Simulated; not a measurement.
# InBiSe2S (model structure) sheet: optical absorption, part 2 of 2

Wanted: the polarisability per area and the absorbance of a InBiSe2S (model structure) sheet. The cell was made here by substitution or stacking, whether or not such a phase is known.

DFT, PBE, plane-wave PAW, default files, scalar-relativistic, independent-particle optical response without local fields.

So far: The structure; Relaxation.

## Step 3: Ground state and bands

The self-consistent density comes first; it also tells whether there is a gap, which decides the occupations and the need for a Drude term.

This step: DFT, PBE, plane-wave PAW, default files, scalar-relativistic, ground state.

input.yaml reads:

```yaml
crystal:
  lattice:
    - [4.0367982078, -5.8e-09, 0.0]
    - [2.0183991089, 3.495969795, 0.0]
    - [0.0, 0.0, 36.9338783474]
  atoms:
    - { symbol: Bi, position: [0.3333333333, 0.3333333333, 0.2600648435] }
    - { symbol: In, position: [0.6666666667, 0.6666666667, 0.3644752193] }
    - { symbol: Se, position: [0.0, 0.0, 0.3147544965] }
    - { symbol: Se, position: [0.6666666667, 0.6666666667, 0.2158815799] }
    - { symbol: S, position: [0.3333333333, 0.3333333333, 0.3955222609] }
  periodic: [true, true, false]
kpoints:
  mp_grid: { grid: [8, 8, 1] }
  band_path:
    path:
      - [0.0, 0.0, 0.0]
      - [0.0, -0.5, 0.0]
      - [0.33333333, -0.33333333, 0.0]
      - [0.0, 0.0, 0.0]
    npoints: 20
scf:
  occupations: { method: fermi_dirac, width: 0.05 }
  n_extra_bands: 9
hamiltonian:
  xc: pbe
  pseudopotentials: { kind: paw }
output:
  forces: true
  stress: true
  populations: true
  write_bands: true
  write_density: true
  write_potential: true
  elf: true
  volumetric_format: npy
```

Started as:

```sh
dft run input.yaml --threads 4 --pin off --max-ram 8192MiB --backend cpu --events-out ev --progress --plain --runs-dir out
```

Numbers of over 12 decimals in the logs are rounded to 6 here.

What it wrote:

```text
[...]
Crystal: 5 atoms, lattice volume = 521.230 Å³
Basis set: ecut = 420 eV, 10215 PW (Γ), exchange–correlation on 54×54×500 points (8 copies of the dense FFT grid, shifted against one another)
Bands: 42, of which v1, the nominal top of the filled ones, is band 33 counted from 1 (32 counted from 0)
Symmetry: 6 space group operations
[...]
k-points: 10 of 64 (time reversal used)
[...]
SCF iter   1: F=—  HF=-29836.780044 eV  |F-HF|=—  |Δ(HF+E_count)|=         —  Δρ=8.95e-4  dr2=1.53e-2  ethr=1.77e-3  ⟨swp⟩=15.7  Hψ=2794  notcnv=0  defer=5
[...]
SCF iter   8: F=-29836.780949 eV  HF=-29836.780949 eV  |F-HF|=1.28e-7  |Δ(HF+E_count)|=   4.77e-7  Δρ=4.89e-6  dr2=9.35e-8  ethr=1.52e-10  ⟨swp⟩=27.8  Hψ=5089  notcnv=0
SCF 1 converged in 8 iterations: F = -29836.780949 eV  dr2 = 9.35e-8
[...]
NSCF: frozen V_eff on 61 k-points
WARN: The output density's exchange-correlation potential varies sharply where the density is thin. Do not read a vacuum level from v_tot or v_xc, or from such a field of the output density. On a cell that repeats whose density bears no net charge and no dipole along the vacuum's axis use v_es (v_loc + v_h of the components); under efield.dipole_correction with no amplitude use v_es + v_field, which holds any externa [...]
SCF converged after 8 iterations
Free energy (F): -29836.780949 eV
[...]
Internal energy: -29836.780948 eV  (E = F + TS)
E sigma→0 (E₀):  -29836.780948 eV
Entropy (-TS):   -0.000001 eV (-0.000 meV/atom)
Fermi energy:    -5.424237 eV
[...]
--- Forces (eV/Å), atoms counted from 1 ---
  atom   1  Bi    -0.00000000    -0.00000000    -0.00491347
  atom   2  In     0.00000000    -0.00000000     0.00147110
  atom   3  Se    -0.00000000    -0.00000000    -0.00293223
  atom   4  Se     0.00000000     0.00000000     0.00452601
  atom   5  S     -0.00000000     0.00000000     0.00179585
  max |Σ_I F_I| component: 5.27e-5 eV/Å
--- 2D stress c σ (N/m, compression-positive) ---
       -0.011784      -0.000000       0.000000
       -0.000000      -0.011784       0.000000
        0.000000       0.000000       0.000000
  P = ½ c Tr σ = -0.0118 N/m
--- Band table (eV; the first three rows and the last of 10) ---
  k-point 0: bands = [... 29 lower, -7.0363, -6.5546, -6.5546, -6.4014, -4.9084, -3.7997, -3.3610, -3.3610, ... 5 higher]
  k-point 1: bands = [... 29 lower, -7.1876, -6.8236, -6.5089, -6.0572, -4.4204, -3.6825, -3.1461, -2.9824, ... 5 higher]
  k-point 2: bands = [... 29 lower, -7.5584, -6.8519, -6.5629, -6.5612, -4.3316, -3.3986, -2.8273, -2.4511, ... 5 higher]
  k-point 9: bands = [... 29 lower, -8.0020, -7.8301, -7.0409, -6.3305, -4.2975, -3.2280, -2.4337, -1.8710, ... 5 higher]
  the weakly bound empty levels are not read free of the cell's end (no_gap_told)
--- Löwdin populations: 5 sites ---
  site symbol       q [e]
     0     Bi     14.3287
     1     In     12.5367
     2     Se     16.3806
     3     Se     16.3065
     4      S      6.2807
  spilling = 0.002526 (of n_electrons = 66.000000)
```

It took 19 s on 4 threads of Arm Neoverse V2, shared host; peak memory 1.4 GiB.

Reading the cycles: dr2 is the Hartree energy of the density residual (eV), the measure of convergence; HF is the Harris–Foulkes estimate of the energy, which meets the free energy F at convergence.

Numbers from this step:

```
free energy                  : -29836.7809 eV
Fermi energy                 : -5.424 eV
gap by band count            : 1.149 eV
electrons                    : 66
symmetry operations          : 6
gap on the path              : 1.108 eV
least direct gap on the path : 1.493 eV
```

There is a gap, 1.11 eV on the path, so no carriers' term is needed.

The electronic bands at the labelled points (eV, zero at the Fermi level; v1 is the highest filled band, c1 the lowest empty one):

```tsv
point	v4	v3	v2	v1	c1	c2	c3	c4
Γ	-1.61	-1.13	-1.13	-0.98	0.52	1.62	2.06	2.06
M	-2.58	-1.84	-1.41	-1.29	0.71	1.73	2.72	3.17
K	-2.52	-2.38	-1.75	-0.88	1.14	2.16	3.32	3.42
Γ	-1.61	-1.13	-1.13	-0.98	0.52	1.62	2.06	2.06
```

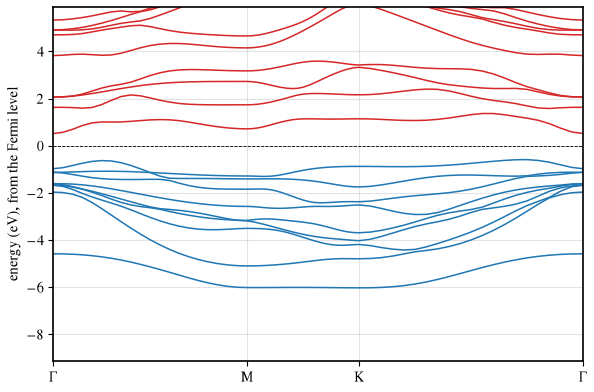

Electronic bands along the path; lines of filled and empty bands in two colours.

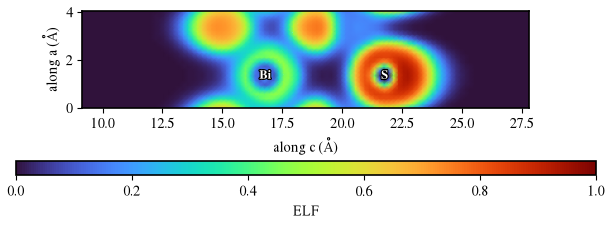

ELF in the ca plane at fractional y = 0.333, with atoms of Bi and S within 0.2 Å of it. It is the smooth field of the valence electrons, not physical close to the nuclei. The far vacuum is left out of the map.

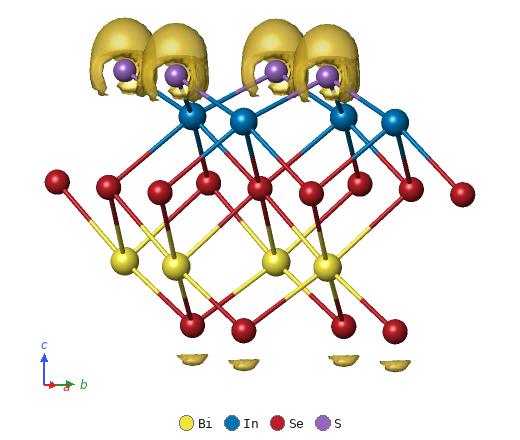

Surface of ELF = 0.85. 2×2×1 cells are drawn.

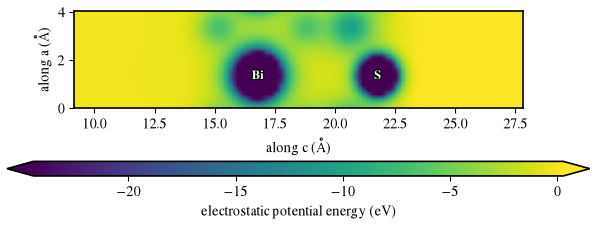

Electrostatic potential energy in the ca plane at fractional y = 0.333, with atoms of Bi and S within 0.2 Å of it. With pseudopotentials it is smooth inside the atoms' cores, unlike the true potential. The far vacuum is left out of the map.

## Step 4: Spectrum

With the density converged, the vertical transitions are summed over the zone.

This step: DFT, PBE, plane-wave PAW, default files, scalar-relativistic, independent-particle optical response without local fields.

input.yaml, the sections that differ from step 3:

```yaml
kpoints:
  mp_grid: { grid: [8, 8, 1] }
scf:
  occupations: { method: fixed }
output:
  optics:
    e_range: [0, 12]
    de: 0.05
    sigma: 0.05
    nscf_kmesh: { grid: [12, 12, 1] }
    bands: { spectra_wanted_up_to: 12 }
# crystal, hamiltonian: as in step 3
```

What it wrote:

```text
[...]
Crystal: 5 atoms, lattice volume = 521.230 Å³
Basis set: ecut = 420 eV, 10215 PW (Γ)
Bands: 40, of which v1, the nominal top of the filled ones, is band 33 counted from 1 (32 counted from 0)
Symmetry: 6 space group operations
[...]
k-points: 10 of 64 (time reversal used)
[...]
SCF iter   1: F=—  HF=-29836.782190 eV  |F-HF|=—  |Δ(HF+E_count)|=         —  Δρ=9.21e-4  dr2=2.05e-2  ethr=1.77e-3  ⟨swp⟩=7.4  Hψ=1629  notcnv=0  defer=50
[...]
SCF iter  14: F=-29836.780947 eV  HF=-29836.780947 eV  |F-HF|=7.28e-11  |Δ(HF+E_count)|=  5.09e-11  Δρ=1.98e-8  dr2=3.22e-12  ethr=1.00e-12  ⟨swp⟩=23.8  Hψ=2672  notcnv=0
SCF 1 converged in 14 iterations: F = -29836.780947 eV  dr2 = 3.22e-12
[...]
output.optics: what the bands over the 94 summed would add to eps1, eps2 and the energy-loss function is held between a lower and an upper bound (8 Lanczos steps). eps1, eps2 and their loss function (loss_summed_bands) are given on every row as the summed bands alone make them. Along an axis, on a row where the two bounds hold the loss function to about 1 % of the greater of itself and 0.5 % of |1/eps|, its cell (loss_completed) is given, with the completed eps1 and eps2 that it is formed of (a cell that is left empty reads nan in the table and null in the record). The two bounds hold it so along every axis on all 241 rows up to 12.000 eV. [rest of the remark cut]
SCF converged after 14 iterations
Free energy (F): -29836.780947 eV
[...]
Internal energy: -29836.780947 eV  (E = F + TS)
E sigma→0 (E₀):  -29836.780947 eV
Fermi energy:    -6.057076 eV
[...]
--- Band table (eV; the first three rows and the last of 10) ---
  k-point 0: bands = [... 29 lower, -7.0362, -6.5544, -6.5544, -6.4013, -4.9082, -3.7996, -3.3609, -3.3609, ... 3 higher]
  k-point 1: bands = [... 29 lower, -7.1874, -6.8235, -6.5088, -6.0571, -4.4202, -3.6824, -3.1460, -2.9823, ... 3 higher]
  k-point 2: bands = [... 29 lower, -7.5583, -6.8518, -6.5629, -6.5610, -4.3315, -3.3985, -2.8271, -2.4510, ... 3 higher]
  k-point 9: bands = [... 29 lower, -8.0019, -7.8300, -7.0408, -6.3304, -4.2974, -3.2279, -2.4336, -1.8709, ... 3 higher]
  ° read free of the cell's end (the report's vacuum.weakly_bound_levels)
```

The job ended after 1.8 min (4 threads; peak memory 1.7 GiB; 6.7 min of CPU time).

Read-outs, printed or worked out from the files:

```
static polarisability along x                         : 10.35 Å
onset (0.5 % absorbance, or the direct gap if higher) : 1.560 eV
strongest absorbance peak                             : 3.297 eV
peak absorbance                                       : 30.89 %
least direct gap on the mesh                          : 1.493 eV
bands summed                                          : 94
spectra valid up to                                   : 18.30 eV
program's estimate of the k-sum error in Im epsilon   : 0.08 %
electrons in the f-sum                                : 29.67
```

The absorbance of the free sheet, E ∥ x or y has structure finer than the step of the table below, so its rows give means over 0.5 eV, whole bins alone (the curve runs from 0 to 12 eV). Peaks (eV: height): 2.10: 22.8, 3.05: 28.1, 3.30: 30.9, 4.50: 21.5, 5.55: 13.4, 7.70: 18.7.

The absorbance of the free sheet, E ∥ x or y by photon energy; means over each step:

```tsv
photon energy (eV)	absorbance of the free sheet, E ∥ x or y (%)
1.0	0
1.5	2.02
2.0	14.9
2.5	13.4
3.0	22.0
3.5	27.3
4.0	19.6
4.5	17.1
5.0	10.7
5.5	10.4
6.0	11.1
6.5	10.9
7.0	11.3
7.5	16.2
8.0	16.1
8.5	12.2
9.0	10.5
9.5	9.55
10.0	7.91
10.5	7.10
11.0	7.17
11.5	6.73
```

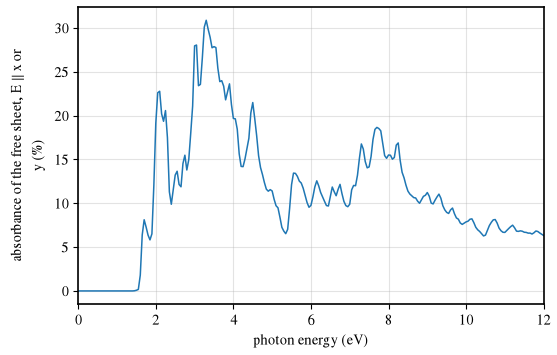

Absorbance of the free sheet, E ∥ x or y against photon energy.

The Im polarisability per area, E ∥ x or y has structure finer than the step of the table below, so its rows give means over 0.5 eV, whole bins alone (the curve runs from 0 to 12 eV). Peaks (eV: height): 1.70: 8.26, 2.05: 23.2, 3.00: 21.5, 3.30: 22.5, 4.50: 9.78.

Table of Im polarisability per area, E ∥ x or y by photon energy; means over each step:

```tsv
photon energy (eV)	Im polarisability per area, E ∥ x or y (Å)
1.0	0
1.5	2.05
2.0	14.3
2.5	9.95
3.0	15.5
3.5	17.8
4.0	9.93
4.5	7.38
5.0	3.81
5.5	3.35
6.0	3.29
6.5	2.95
7.0	2.87
7.5	4.11
8.0	3.83
8.5	2.60
9.0	2.06
9.5	1.76
10.0	1.36
10.5	1.15
11.0	1.11
11.5	0.989
```

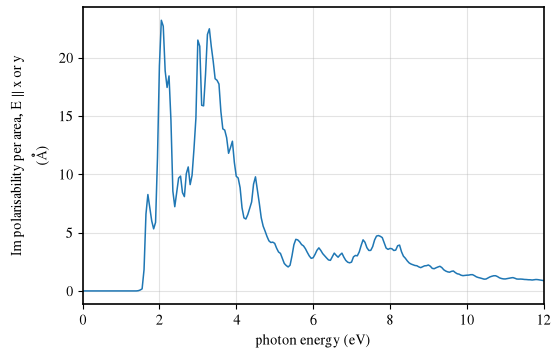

Im polarisability per area, E ∥ x or y against photon energy.

Table of Re polarisability per area, E ∥ x or y by photon energy:

```tsv
photon energy (eV)	Re polarisability per area, E ∥ x or y (Å)
0	10.3
1	12.0
2	23.9
3	13.2
4	-5.88
5	-4.13
6	-1.35
7	-0.317
8	-2.02
9	-2.09
10	-1.78
11	-1.43
12	-1.30
```

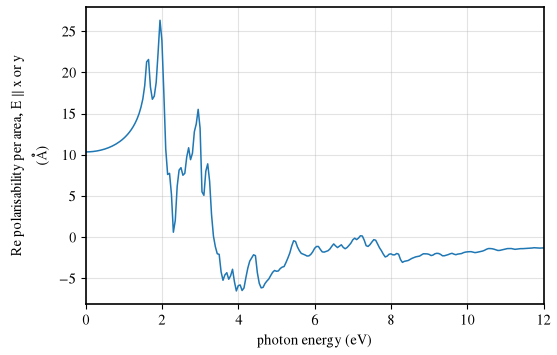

Re polarisability per area, E ∥ x or y against photon energy.

## Step 5: Static response with local fields

Perturbation theory gives the static response with local fields and the functional's kernel, and it needs no empty bands.

This step: DFT, PBE, plane-wave PAW, default files, scalar-relativistic, static field response by perturbation theory with local fields.

Changes to input.yaml since step 4:

```diff
@@ -19,8 +19,2 @@
   pseudopotentials: { kind: paw }
-output:
-  optics:
-    e_range: [0, 12]
-    de: 0.05
-    sigma: 0.05
-    nscf_kmesh: { grid: [12, 12, 1] }
-    bands: { spectra_wanted_up_to: 12 }
+dielectric: {}
```

What it wrote:

```text
[...]
Crystal: 5 atoms, lattice volume = 521.230 Å³
Basis set: ecut = 420 eV, 10215 PW (Γ), exchange–correlation on 54×54×500 points (8 copies of the dense FFT grid, shifted against one another)
Bands: 40, of which v1, the nominal top of the filled ones, is band 33 counted from 1 (32 counted from 0)
Symmetry: 6 space group operations
k-points: 21 of 64 (irreducible under 2 space group operations, time reversal used)
[...]
SCF iter   1: F=—  HF=-29836.781894 eV  |F-HF|=—  |Δ(HF+E_count)|=         —  Δρ=9.23e-4  dr2=2.05e-2  ethr=1.77e-3  ⟨swp⟩=7.4  Hψ=3437  notcnv=0  defer=104
[...]
SCF iter  11: F=-29836.780949 eV  HF=-29836.780949 eV  |F-HF|=4.44e-10  |Δ(HF+E_count)|=   5.30e-9  Δρ=1.33e-7  dr2=9.05e-11  ethr=1.00e-12  ⟨swp⟩=23.7  Hψ=6639  notcnv=0
SCF 1 converged in 11 iterations: F = -29836.780949 eV  dr2 = 9.05e-11
[...]
DFPT response loops at Γ: preconditioner auto → none (the input reference at scf.mixing.eps_inf says where Resta's filter doesn't serve); β = 0.50; Broyden in place of MSR1
── the response to a field inside a basis, on 10×10×1 k-points: an SCF that follows is theirs, and a resumed run solves both again ──
Bands: 34, of which v1, the nominal top of the filled ones, is band 33 counted from 1 (32 counted from 0)
k-points: 30 of 100 (irreducible under 2 space group operations, time reversal used)
[...]
Eigensolver: Dense (30 Hₖ)
SCF iter   1: F=—  HF=-29836.724957 eV  |F-HF|=—  |Δ(HF+E_count)|=         —  Δρ=1.07e-4  dr2=2.94e-5  ethr=1.00e-1
[...]
SCF iter   6: F=-29836.724981 eV  HF=-29836.724981 eV  |F-HF|=2.32e-8  |Δ(HF+E_count)|=   6.48e-8  Δρ=2.16e-6  dr2=2.07e-8  ethr=1.64e-10
SCF 1 converged in 6 iterations: F = -29836.724981 eV  dr2 = 2.07e-8
[...]
SCF converged after 11 iterations
Free energy (F): -29836.780949 eV
[...]
Internal energy: -29836.780949 eV  (E = F + TS)
E sigma→0 (E₀):  -29836.780949 eV
Fermi energy:    -6.057166 eV
[...]
--- Band table (eV; the first three rows and the last of 21) ---
  k-point 0: bands = [... 29 lower, -7.0362, -6.5545, -6.5545, -6.4014, -4.9084, -3.7997, -3.3610, -3.3610, ... 3 higher]
  k-point 1: bands = [... 29 lower, -7.1875, -6.8236, -6.5089, -6.0572, -4.4203, -3.6825, -3.1461, -2.9824, ... 3 higher]
  k-point 2: bands = [... 29 lower, -7.5584, -6.8519, -6.5629, -6.5611, -4.3316, -3.3986, -2.8272, -2.4511, ... 3 higher]
  k-point 20: bands = [... 29 lower, -8.3445, -7.5467, -6.8487, -6.3108, -4.3586, -3.0573, -2.5382, -2.1027, ... 3 higher]
  ° read free of the cell's end (the report's vacuum.weakly_bound_levels)
--- Dielectric response (ions clamped): 3 representative field directions + reference, inside a basis on a mesh of 100 k-points (Σ response iterations 24) ---
  ε∞ (high-frequency dielectric tensor):
        4.298298    -0.000000     0.000000
        0.000000     4.298298     0.000000
        0.000000     0.000000     1.226842
  α∞ (the layer's polarisability for a field applied outside it; Å, Gaussian; ε∞ is over the cell's 36.934 Å):
        9.694042    -0.000000     0.000000
        0.000000     9.694042     0.000000
        0.000000     0.000000     0.666712
  Born effective charges Z* (e; rows j = field, columns β = displacement):
    site 0:
         5.50080    0.00000    0.00000
         0.00000    5.50080    0.00000
         0.00000    0.00000    0.21704
    site 1:
         4.60124    0.00000    0.00000
         0.00000    4.60124    0.00000
         0.00000    0.00000    0.33883
    site 2:
        -4.10349   -0.00000   -0.00000
        -0.00000   -4.10349   -0.00000
        -0.00000   -0.00000   -0.26997
    site 3:
        -3.56004   -0.00000   -0.00000
        -0.00000   -3.56004   -0.00000
        -0.00000   -0.00000   -0.10129
    site 4:
        -2.43851   -0.00000   -0.00000
        -0.00000   -2.43851   -0.00000
        -0.00000   -0.00000   -0.18460
  Z* charge neutrality: 1.679e-2 e pre-enforcement
  solved inside a basis spanned on kpoints, on 10×10×1 k-points, its susceptibility summed on 12×12×1: ε∞ is read to err by 2.1e-2, Z* by 3.2e-2 e (field_mesh: kpoints solves on kpoints); Z* is corrected for what the basis lacks
```

It took 2 min on 4 threads; peak memory 2.8 GiB; 7.8 min of CPU time.

This step gave:

| Item | Value |
| --- | --- |
| static polarisability along x | 9.694 Å |

Polarisability per area with local fields (Å):

```
9.69 0.00 0.00
0.00 9.69 0.00
0.00 0.00 0.67
```

Diagonal elements. Born, by row:

```tsv
atom	Z*xx (e)	Z*yy (e)	Z*zz (e)
Bi1	5.501	5.501	0.217
In2	4.601	4.601	0.339
Se3	-4.103	-4.103	-0.27
Se4	-3.56	-3.56	-0.101
S5	-2.439	-2.439	-0.185
```

The principal values of the polarisability per area with local fields are 0.67, 9.69 and 9.69 Å.

## Step 6: Results

```json
{
 "gap on the path": "1.11 eV",
 "least direct gap on the path": "1.49 eV",
 "static polarisability along x": "10.3 Å",
 "onset (0.5 % absorbance, or the direct gap if higher)": "1.56 eV",
 "strongest absorbance peak": "3.30 eV",
 "peak absorbance": "30.9 %",
 "static polarisability along x (static response with local fields)": "9.69 Å"
}
```

In words: At this level (PBE, independent particles) the InBiSe2S sheet has a static in-plane polarisability of 10.35 Å (9.69 Å with local fields) and absorbs 20.6 % of green light at normal incidence. The gap is indirect (1.11 eV), so absorption without phonons can begin only at the direct gap of 1.49 eV. In the base run the highest peak of the absorbance is 30.9 % of normally incident light, at 3.30 eV (E ∥ x, up to 12 eV). With local fields and the functional's kernel the static response is 9.69 against 10.3 for independent particles (-6 %). In the base spectrum excitons and phonon-assisted transitions are missing, and so are local fields; PBE gaps are as a rule too small, which pulls the onset down and the polarisability up, while the missing spin-orbit coupling works the other way with such heavy atoms. In the base run ε includes the program's bounded estimate of what the bands above those summed add. Spin-orbit coupling is left out although heavy atoms are present. In the base run the cell is 36.9 Å high, and the in-plane polarisability is (ε − 1) times that height over 4π; a run in another cell uses its own height.

[Logs are printed without paths, hosts, clocks, repeated set-up lines and the standing remarks that a program may print on its own settings, such as how far it seeks lower states.]

[Hosts, paths, dates, database ids (printed as entryN), source tags and the programs' standing remarks are cut or masked in the printed files.]
